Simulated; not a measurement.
Geometry relaxation of TiAl (part 1 of 2)

- system: TiAl (P4/mmm, 2 atoms in the cell)
- method: DFT PBE, scalar-relativistic, plane waves, PAW, no spin polarisation

The structure derives from an entry of the Crystallography Open Database. Figures and captions count atoms from 1; the log counts them from 0 in places.

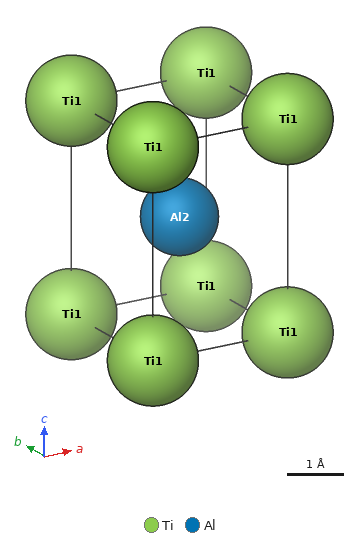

*The structure as given in the input (spheres-only view of the cell of the calculation, seen at an oblique angle; atoms are numbered from 1 in the order of the input).*

The input
```yaml
crystal:
  lattice:
    - [2.822091409, 0.0, 0.0]
    - [0.0, 2.822091409, 0.0]
    - [0.0, 0.0, 4.0767651218]
  atoms:
    - { symbol: Ti, position: [0.0, 0.0, 0.0] }
    - { symbol: Al, position: [0.5, 0.5, 0.5] }
basis:
  ecutwfc: 420
kpoints:
  mp_grid: { grid: [14, 14, 10] }
hamiltonian:
  xc: pbe
scf:
  occupations: { method: fermi_dirac, width: 0.15 }
output:
  forces: true
  stress: true
  eigenvalues: true
relax:
  adjacent_minimum: "off"
  f_tol: 0.001
  max_steps: 60
  cell: { stress_tol: 0.01 }
```

Machine: 1 thread of Intel Xeon (Granite Rapids), 192 GiB of memory available, shared host.

Launched with:
```bash
dft run input.yaml --threads 1 --pin off --max-ram 2560MiB --backend cpu --events-out ev --progress --plain --runs-dir out
```

Log
```
Engine: dft, x86_64-unknown-linux-gnu
Pseudopotentials: kind: paw
Pseudopotential: Ti, paw, valence charge 12, recommended cutoff 420 eV (normal), Ti.paw
Pseudopotential: Al, paw, valence charge 3, recommended cutoff 420 eV (normal), Al.paw
Functional definition: PBE
  parameter kappa = 0.804
  parameter beta = 0.06672455060314922
  exchange = pbe_x(kappa = kappa, mu = beta*pi^2/3)
  correlation = pbe_c(beta = beta)
Crystal: 2 atoms, lattice volume = 32.468 Å³
Basis set: ecut = 420 eV, 649 PW (Γ), exchange–correlation on 40×40×60 points (8 copies of the dense FFT grid, shifted against one another)
Bands: 12, of which v1, the nominal top of the filled ones, is band 8 counted from 1 (7 counted from 0)
Symmetry: 16 space group operations
Space group: P4/mmm (ITA 123), of the structure as read, at distance tolerance 3.2e-5 Å
k-points: 216 of 1960
Non-local potential: Ti, projectors of the file, l = 0: 3, l = 1: 2, l = 2: 3, l = 3: 1
Non-local potential: Al, projectors of the file, l = 0: 2, l = 1: 2, l = 2: 1
PAW form: soft (Blöchl's): semilocal exchange-correlation on the pseudo side does not see the compensation charge
PAW one-centre angular grid: Ti, 590 points (default); XC on 64 Gauss nodes
PAW one-centre angular grid: Al, 110 points (default); XC on 64 Gauss nodes
Initial density: superposition of atomic densities (neutral atoms: chi_scale 0, normalization atom), corrected by the library's trained network
Initial wavefunctions: pseudopotential atomic-orbital guess
Functional: x = pbe(κ = 0.804, μ = 0.2195149727645171), c = pbe(β = 0.06672455060314922)
SCF iter   1: F=—  HF=-3038.046934 eV  |F-HF|=—  |Δ(HF+E_count)|=         —  Δρ=2.96e-3  dr2=2.52e-3  ethr=1.77e-3  ⟨swp⟩=4.9  Hψ=12860  notcnv=0
preconditioner: auto → none  [metal: Δε(μ)=0.011 eV  Ē_g=5.275 eV  σ=0.150 eV  W_gap=0.02  n_scr=6 (ndim 8)  ℏωp=17.2 eV  f_vac=0.000  D(μ)=1.79/eV (n_scr^D=20)  sad-step TF]
SCF iter   2: F=—  HF=-3038.046734 eV  |F-HF|=—  |Δ(HF+E_count)|=   2.01e-4  Δρ=1.83e-3  dr2=1.22e-3  ethr=1.68e-5  ⟨swp⟩=1.1  Hψ=4337  notcnv=0
SCF iter   3: F=—  HF=-3038.046649 eV  |F-HF|=—  |Δ(HF+E_count)|=   8.44e-5  Δρ=1.38e-4  dr2=5.26e-6  ethr=8.14e-6  ⟨swp⟩=1.8  Hψ=2895  notcnv=0
SCF iter   4: F=—  HF=-3038.046683 eV  |F-HF|=—  |Δ(HF+E_count)|=   3.35e-5  Δρ=5.14e-5  dr2=1.10e-6  ethr=3.51e-8  ⟨swp⟩=2.2  Hψ=3602  notcnv=0
iter 5 did not close the SCF: its close was put off for the readings that it lacked (scf_convergence_deferred on its scf_iter line)
SCF iter   5: F=-3038.046683 eV  HF=-3038.046683 eV  |F-HF|=4.88e-9  |Δ(HF+E_count)|=   2.55e-7  Δρ=1.01e-5  dr2=1.05e-8  ethr=7.34e-9  ⟨swp⟩=2.2  Hψ=3321  notcnv=0
SCF iter   6: F=-3038.046683 eV  HF=-3038.046683 eV  |F-HF|=2.09e-10  |Δ(HF+E_count)|=   7.96e-9  Δρ=2.27e-6  dr2=9.49e-10  ethr=6.98e-11  ⟨swp⟩=1.9  Hψ=7869  notcnv=0
SCF 1 converged in 6 iterations: F = -3038.046683 eV  dr2 = 9.49e-10
  greatest PAW one-centre occupation: 0.999 electrons in one spin orbital (limit 2), on the Ti atom at site 0 (counted from 0), in its partial waves of l = 0
relax step   1: F+E_penalty+E_count = -3038.04668254 eV  Δ(F+E_penalty+E_count) = +0.000e0 eV  max|allowed force component| = 4.807e-31 eV/Å  Δτ_max = 0.0000 Å  P = +0.257 GPa  Ω = 32.468 Å³  (6 SCF iters, dr2 threshold 1.00e-7 eV, accepted)
Crystal: 2 atoms, lattice volume = 32.587 Å³
Basis set: ecut = 420 eV, 665 PW (Γ), exchange–correlation on 40×40×60 points (8 copies of the dense FFT grid, shifted against one another)
Initial density: handed on by an earlier stage of this run
Initial wavefunctions: those handed on with the density
iter 1 solved again at ethr=4.97e-8 eV; its pass at ethr=3.10e-3 eV (dr2=7.46e-6 eV) is discarded
SCF iter   1: F=—  HF=-3038.046660 eV  |F-HF|=—  |Δ(HF+E_count)|=         —  Δρ=1.30e-4  dr2=8.62e-6  ethr=4.97e-8  ⟨swp⟩=2.0  Hψ=16270  notcnv=0
preconditioner: auto → none  [metal: Δε(μ)=0.003 eV  Ē_g=5.273 eV  σ=0.150 eV  W_gap=0.00  n_scr=6 (ndim 8)  ℏωp=17.2 eV  f_vac=0.000  D(μ)=1.80/eV (n_scr^D=20)]
SCF iter   2: F=—  HF=-3038.046690 eV  |F-HF|=—  |Δ(HF+E_count)|=   3.02e-5  Δρ=4.78e-5  dr2=4.40e-7  ethr=4.97e-8  ⟨swp⟩=2.0  Hψ=3404  notcnv=0
iter 3 did not close the SCF: its close was put off for the readings that it lacked (scf_convergence_deferred on its scf_iter line)
SCF iter   3: F=-3038.046689 eV  HF=-3038.046690 eV  |F-HF|=3.05e-8  |Δ(HF+E_count)|=   3.27e-7  Δρ=1.54e-5  dr2=4.77e-8  ethr=2.94e-9  ⟨swp⟩=2.4  Hψ=3215  notcnv=0
iter 4 did not close the SCF: its close was put off for the readings that it lacked (scf_convergence_deferred on its scf_iter line)
SCF iter   4: F=-3038.046689 eV  HF=-3038.046689 eV  |F-HF|=1.36e-10  |Δ(HF+E_count)|=   2.46e-8  Δρ=1.44e-6  dr2=3.76e-10  ethr=3.18e-10  ⟨swp⟩=2.0  Hψ=3309  notcnv=0
iter 5 did not close the SCF: its close was put off for the readings that it lacked (scf_convergence_deferred on its scf_iter line)
SCF iter   5: F=-3038.046689 eV  HF=-3038.046689 eV  |F-HF|=2.73e-12  |Δ(HF+E_count)|=  1.63e-10  Δρ=2.34e-7  dr2=7.09e-12  ethr=2.51e-12  ⟨swp⟩=2.5  Hψ=3984  notcnv=0
SCF iter   6: F=-3038.046689 eV  HF=-3038.046689 eV  |F-HF|=4.55e-13  |Δ(HF+E_count)|=  4.55e-13  Δρ=3.79e-8  dr2=2.10e-13  ethr=1.00e-12  ⟨swp⟩=1.0  Hψ=6048  notcnv=0
SCF 2 converged in 6 iterations: F = -3038.046689 eV  dr2 = 2.10e-13
relax step   2: F+E_penalty+E_count = -3038.04668948 eV  Δ(F+E_penalty+E_count) = -6.940e-6 eV  max|allowed force component| = 4.930e-32 eV/Å  Δτ_max = 0.0000 Å  P = -0.157 GPa  Ω = 32.587 Å³  energy of the carried Pulay correction = -3.273e-5 eV  (6 SCF iters, dr2 threshold 1.94e-7 eV, accepted)
Crystal: 2 atoms, lattice volume = 32.542 Å³
iter 1 solved again at ethr=5.84e-9 eV; its pass at ethr=3.10e-3 eV (dr2=8.76e-7 eV) is discarded
SCF iter   1: F=—  HF=-3038.046691 eV  |F-HF|=—  |Δ(HF+E_count)|=         —  Δρ=4.45e-5  dr2=9.57e-7  ethr=5.84e-9  ⟨swp⟩=2.0  Hψ=16168  notcnv=0
preconditioner: auto → none  [metal: Δε(μ)=0.003 eV  Ē_g=5.280 eV  σ=0.150 eV  W_gap=0.00  n_scr=6 (ndim 8)  ℏωp=17.2 eV  f_vac=0.000  D(μ)=1.80/eV (n_scr^D=20)]
SCF iter   2: F=—  HF=-3038.046724 eV  |F-HF|=—  |Δ(HF+E_count)|=   3.32e-5  Δρ=1.86e-5  dr2=6.97e-8  ethr=5.84e-9  ⟨swp⟩=2.0  Hψ=3405  notcnv=0
iter 3 did not close the SCF: its close was put off for the readings that it lacked (scf_convergence_deferred on its scf_iter line)
SCF iter   3: F=-3038.046724 eV  HF=-3038.046724 eV  |F-HF|=3.55e-9  |Δ(HF+E_count)|=   5.01e-8  Δρ=5.21e-6  dr2=6.07e-9  ethr=4.64e-10  ⟨swp⟩=2.4  Hψ=3229  notcnv=0
iter 4 did not close the SCF: its close was put off for the readings that it lacked (scf_convergence_deferred on its scf_iter line)
SCF iter   4: F=-3038.046724 eV  HF=-3038.046724 eV  |F-HF|=1.91e-11  |Δ(HF+E_count)|=   2.83e-9  Δρ=5.15e-7  dr2=4.69e-11  ethr=4.05e-11  ⟨swp⟩=2.1  Hψ=3339  notcnv=0
iter 5 did not close the SCF: its close was put off for the readings that it lacked (scf_convergence_deferred on its scf_iter line)
SCF iter   5: F=-3038.046724 eV  HF=-3038.046724 eV  |F-HF|=9.09e-13  |Δ(HF+E_count)|=  2.18e-11  Δρ=8.21e-8  dr2=8.39e-13  ethr=1.00e-12  ⟨swp⟩=1.1  Hψ=2611  notcnv=0
SCF iter   6: F=-3038.046724 eV  HF=-3038.046724 eV  |F-HF|=4.55e-13  |Δ(HF+E_count)|=    0.00e0  Δρ=1.03e-8  dr2=3.08e-14  ethr=1.00e-12  ⟨swp⟩=1.0  Hψ=6048  notcnv=0
SCF 3 converged in 6 iterations: F = -3038.046724 eV  dr2 = 3.08e-14
relax step   3: F+E_penalty+E_count = -3038.04672430 eV  Δ(F+E_penalty+E_count) = -3.482e-5 eV  max|allowed force component| = 1.027e-29 eV/Å  Δτ_max = 0.0000 Å  P = -0.002 GPa  Ω = 32.542 Å³  energy of the carried Pulay correction = -2.039e-5 eV  (6 SCF iters, dr2 threshold 7.22e-8 eV, accepted)
iter 1 solved again at ethr=2.55e-11 eV; its pass at ethr=3.10e-3 eV (dr2=3.82e-9 eV) is discarded
SCF iter   1: F=—  HF=-3038.046691 eV  |F-HF|=—  |Δ(HF+E_count)|=         —  Δρ=5.24e-6  dr2=5.63e-9  ethr=2.55e-11  ⟨swp⟩=2.1  Hψ=16089  notcnv=0
preconditioner: auto → none  [metal: Δε(μ)=0.003 eV  Ē_g=5.279 eV  σ=0.150 eV  W_gap=0.00  n_scr=6 (ndim 8)  ℏωp=17.2 eV  f_vac=0.000  D(μ)=1.80/eV (n_scr^D=20)]
SCF iter   2: F=—  HF=-3038.046725 eV  |F-HF|=—  |Δ(HF+E_count)|=   3.37e-5  Δρ=2.08e-6  dr2=6.15e-10  ethr=2.55e-11  ⟨swp⟩=2.0  Hψ=4461  notcnv=0
iter 3 did not close the SCF: its close was put off for the readings that it lacked (scf_convergence_deferred on its scf_iter line)
SCF iter   3: F=-3038.046725 eV  HF=-3038.046725 eV  |F-HF|=4.77e-11  |Δ(HF+E_count)|=  1.71e-10  Δρ=9.09e-7  dr2=1.07e-10  ethr=4.10e-12  ⟨swp⟩=1.0  Hψ=2592  notcnv=0
iter 4 did not close the SCF: its close was put off for the readings that it lacked (scf_convergence_deferred on its scf_iter line)
SCF iter   4: F=-3038.046725 eV  HF=-3038.046725 eV  |F-HF|=9.09e-13  |Δ(HF+E_count)|=  5.05e-11  Δρ=5.45e-8  dr2=3.27e-13  ethr=1.00e-12  ⟨swp⟩=1.0  Hψ=2592  notcnv=0
iter 5 did not close the SCF: its close was put off for the readings that it lacked (scf_convergence_deferred on its scf_iter line)
SCF iter   5: F=-3038.046725 eV  HF=-3038.046725 eV  |F-HF|=0.00e0  |Δ(HF+E_count)|=  9.09e-13  Δρ=1.77e-8  dr2=4.64e-14  ethr=1.00e-12  ⟨swp⟩=1.0  Hψ=2592  notcnv=0
iter 6 did not close the SCF: its close was put off for the readings that it lacked (scf_convergence_deferred on its scf_iter line)
SCF iter   6: F=-3038.046725 eV  HF=-3038.046725 eV  |F-HF|=9.09e-13  |Δ(HF+E_count)|=  4.55e-13  Δρ=4.22e-9  dr2=2.34e-15  ethr=1.00e-12  ⟨swp⟩=1.0  Hψ=2592  notcnv=0
SCF iter   7: F=-3038.046725 eV  HF=-3038.046725 eV  |F-HF|=0.00e0  |Δ(HF+E_count)|=  4.55e-13  Δρ=9.37e-10  dr2=1.47e-16  ethr=1.00e-12  ⟨swp⟩=1.0  Hψ=6048  notcnv=0
SCF 4 converged in 7 iterations: F = -3038.046725 eV  dr2 = 1.47e-16
relax step   4: F+E_penalty+E_count = -3038.04672463 eV  Δ(F+E_penalty+E_count) = -3.274e-7 eV  max|allowed force component| = 1.972e-31 eV/Å  Δτ_max = 0.0000 Å  P = +0.000 GPa  Ω = 32.542 Å³  energy of the carried Pulay correction = -2.022e-5 eV  (7 SCF iters, accepted)
Initial wavefunctions: pseudopotential atomic-orbital guess (no wavefunctions were taken with the density)
iter 1 solved again at ethr=3.29e-9 eV; its pass at ethr=3.10e-3 eV (dr2=4.94e-7 eV) is discarded
```
